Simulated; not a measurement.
# Charge states of V_S in Al₂ZnS₄

An S vacancy (V_S) in Al₂ZnS₄ (Fd3̄m), in a supercell of 56 atoms, by LDA, at geometries from PBEsol. Formation energies are given with chemical potentials of the pure elements. For S this is the S-rich limit, where the defect costs the most; other conditions shift all charge states alike. Each straight piece belongs to one charge state, whose charge is the slope; dots mark the transition levels.

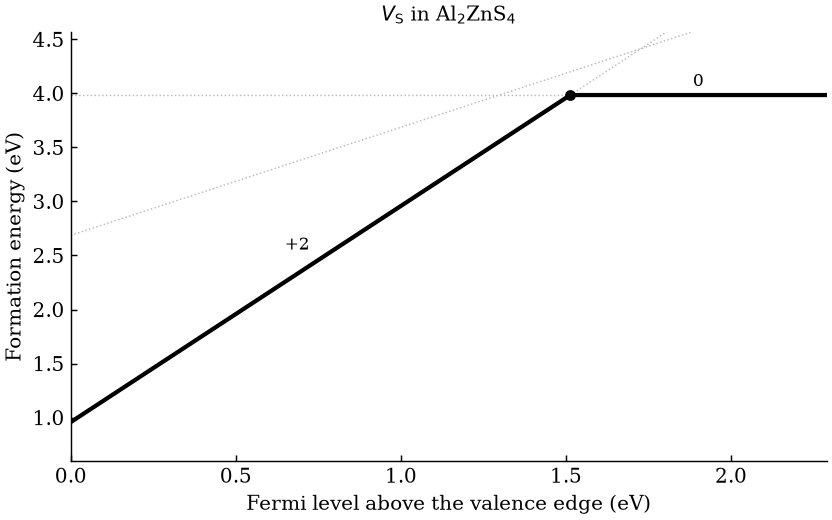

## Read from the plot

1. Which charge state is the lowest with the Fermi level 1.8 eV above the valence edge, and what does the defect cost there?
2. Where is the level ε(+2/0)?
3. Does it act as a donor or an acceptor when the Fermi level is in the middle of the gap?

## Answers

1. 0, at 3.98 eV.
2. 1.51 eV above the valence edge, which is 0.78 eV below the conduction edge.
3. As a donor: it is positively charged.

Charge states from +2 to −1 were run. In charge state −1 carriers would sit in a band of the host, so it is left out. The corrections for finite cell size reach 0.22 eV. LDA gives a gap of 2.29 eV, probably less than the measured one, and it can misplace deep levels by several tenths of an eV. Whether Al₂ZnS₄ takes this structure at room conditions isn't tested here.

Values given without a source come from calculations.

Measured cost of this study's runs, whether or not they are used above, all on 4 threads of Arm Neoverse V1, shared host:

| run | level | formula | atoms | charge | k-mesh | cutoff | wall time |
| --- | --- | --- | --- | --- | --- | --- | --- |
| SCF | LDA, spin-polarised | Al16Zn8S31 | 55 | -1 | 1×1×1 | 420 eV | 43 s |
| SCF | LDA | Al16Zn8S31 | 55 | 0 | 1×1×1 | 420 eV | 16 s |
| SCF | LDA, spin-polarised | Al16Zn8S31 | 55 | +1 | 1×1×1 | 420 eV | 41 s |
| SCF | LDA | Al16Zn8S31 | 55 | +2 | 1×1×1 | 420 eV | 18 s |
| SCF | LDA | Al2ZnS4 | 56 | 0 | 1×1×1 | 420 eV | 16 s |
| SCF and bands | LDA | Al2ZnS4 | 14 | 0 | 5×5×5 | 420 eV | 30 s |
| place-levels (post-processing) | LDA | Al16Zn8S31 | 55 | 0 | – | – | 0.3 s |

Each time is that of one step. Some steps read the files of earlier runs, which need not all be listed here.
